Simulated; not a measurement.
# Charge states of P_O in SrO

P on an O site (P_O) in SrO (Fm3̄m), in a supercell of 54 atoms. The energies are r²SCAN results of an electronic-structure code. Formation energies are given with chemical potentials of the pure elements. For O that is the O-rich limit. Other conditions shift all charge states alike, by an amount that depends on the compounds of P too. Each straight piece belongs to one charge state, whose charge is the slope; dots mark the transition levels.

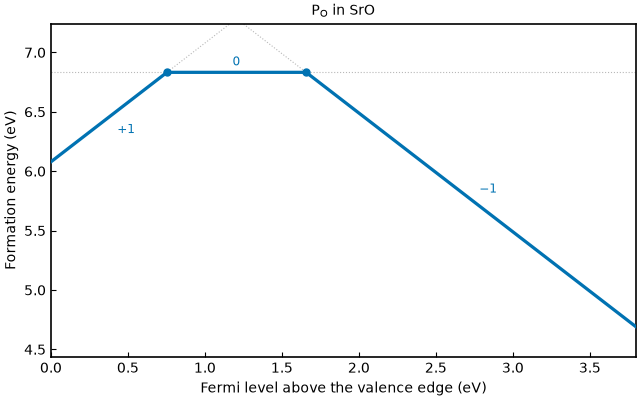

**Where is the level ε(+1/0)?** 0.75 eV above the valence edge, which is 3.05 eV below the conduction edge.

**Does it act as a donor or an acceptor when the Fermi level is in the middle of the gap?** As an acceptor: it is negatively charged.

Charge states from +1 to −1 were run. The corrections for finite cell size reach 0.26 eV. The gap is 3.80 eV in r²SCAN, as a rule still less than the measured one. The chemical potential of P is that of the pure element; where a compound with the host's elements holds it more firmly, the true limit is lower, which raises all these energies alike and leaves the levels alone.

Values given without a source come from calculations.

Wall times in the study that this comes from, which may hold more runs than are used here, all on 4 threads of Intel Xeon Platinum 8175M at 2.50GHz (Skylake/Cascade Lake), shared host:

| run | level | formula | atoms | charge | k-mesh | cutoff | runs | wall time |
| --- | --- | --- | --- | --- | --- | --- | --- | --- |
| relaxation of atoms | r2SCAN | Sr27PO26 | 54 | -1 | 1×1×1 | 500 eV | 1 | 2.5 min |
| relaxation of atoms | r2SCAN, spin-polarised | Sr27PO26 | 54 | 0 | 1×1×1 | 500 eV | 1 | 15 min |
| relaxation of atoms | r2SCAN | Sr27PO26 | 54 | +1 | 1×1×1 | 500 eV | 1 | 3.6 min |
| relaxation of atoms | r2SCAN, spin-polarised | Sr27PO26 | 54 | +1 | 1×1×1 | 500 eV | 1 | 9.6 min |
| SCF | r2SCAN | SrO | 2 in the unit cell | 0 | 1×1×1 | 500 eV | 1 | 24 s |
| SCF and bands | r2SCAN | SrO | 2 | 0 | 9×9×9 | 500 eV | 2 | 1.8 to 2.1 s each |
| SCF, from a saved state | r2SCAN | Sr27PO26 | 54 | -1 | 2×2×2 | 500 eV | 1 | 2.4 min |
| SCF, from a saved state | r2SCAN, spin-polarised | Sr27PO26 | 54 | 0 | 2×2×2 | 500 eV | 3 | 8.4 to 75 min each |
| SCF and fields at the nuclei, from a saved state | r2SCAN, spin-polarised | Sr27PO26 | 54 | 0 | 2×2×2 | 500 eV | 1 | 7.5 min |
| SCF, from a saved state | r2SCAN | Sr27PO26 | 54 | +1 | 2×2×2 | 500 eV | 1 | 2.9 min |
| SCF and fields at the nuclei, from a saved state | r2SCAN, spin-polarised | Sr27PO26 | 54 | +1 | 2×2×2 | 500 eV | 1 | 7.7 min |
| SCF | r2SCAN | SrO | 54 | 0 | 2×2×2 | 500 eV | 1 | 37 s |
| place-levels (post-processing) | r2SCAN | Sr27PO26 | 54 | 0 | – | – | 1 | 0.82 s |

Each time is that of one step. Some steps read the files of earlier runs, which need not all be listed here.
